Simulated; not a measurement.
# What the image correction does: Ba_Sc in ScF₃

Ba on a Sc site (Ba_Sc) in ScF₃ (R3̄c), in a supercell of 64 atoms. The total energies were computed with PBEsol. The same total energies are turned into formation energies twice: with the image charges screened by the host's static dielectric constant, and with no image correction.

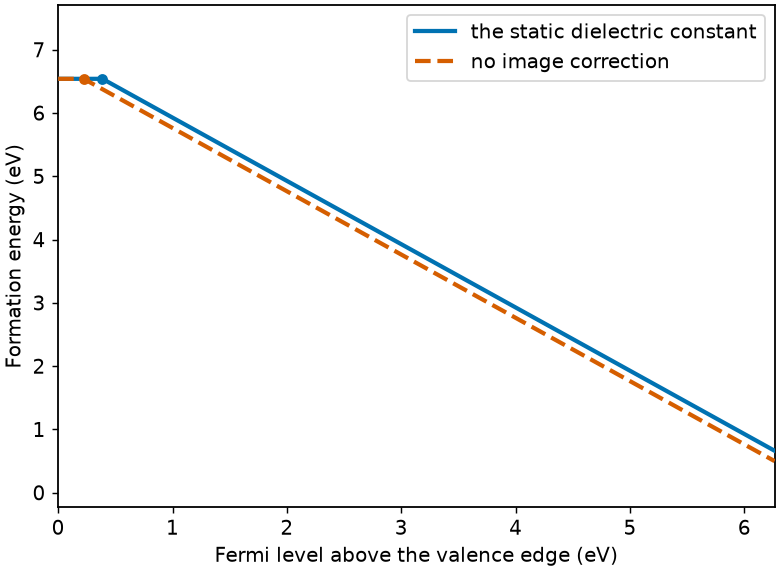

| charge state | static dielectric constant (eV) | no image correction (eV) | difference (eV) |
| --- | --- | --- | --- |
| 0 | 6.54 | 6.54 | 0.00 |
| −1 | 6.93 | 6.76 | −0.16 |

A very large dielectric constant was given, which removes the image correction; the state −1 shifts down by 0.16 eV, while the neutral one stays. ε(0/−1) moves from 0.39 to 0.22 eV above the valence edge. Energies are for the Fermi level at the valence edge, with pure elements as references.

Measured cost of this study's runs, whether or not they are used above, all on 4 threads of Arm Neoverse V2, shared host:

| run | level | formula | atoms | charge | k-mesh | cutoff | wall time |
| --- | --- | --- | --- | --- | --- | --- | --- |
| cell relaxation | PBEsol | ScF3 | 8 | 0 | 6×6×6 | 420 eV | 18 s |
| DFPT phonons | PBEsol | ScF3 | 8 | 0 | 5×5×5 | 420 eV | 75 s |
| relaxation of atoms | PBEsol | BaSc15F48 | 64 | -1 | 1×1×1 | 420 eV | 84 s |
| relaxation of atoms | PBEsol, spin-polarised | BaSc15F48 | 64 | 0 | 1×1×1 | 420 eV | 4.8 min |
| relaxation of atoms and bands | PBEsol | ScF3 | 8 | 0 | 2×2×2 | 420 eV | 3.9 s |
| SCF, from a saved state | PBEsol | BaSc15F48 | 64 | -1 | 2×2×2 | 420 eV | 1.8 min |
| SCF and fields at the nuclei, from a saved state | PBEsol, spin-polarised | BaSc15F48 | 64 | 0 | 2×2×2 | 420 eV | 4.6 min |
| SCF and bands | PBEsol | ScF3 | 8 | 0 | 4×4×4 | 420 eV | 4.1 s |
| place-levels (post-processing) | PBEsol | BaSc15F48 | 64 | 0 | – | – | 0.13 s |
| place-levels (post-processing) (altered settings) | PBEsol | BaSc15F48 | 64 | 0 | – | – | 0.12 s |

Each time is that of one step. Some steps read the files of earlier runs, which need not all be listed here.
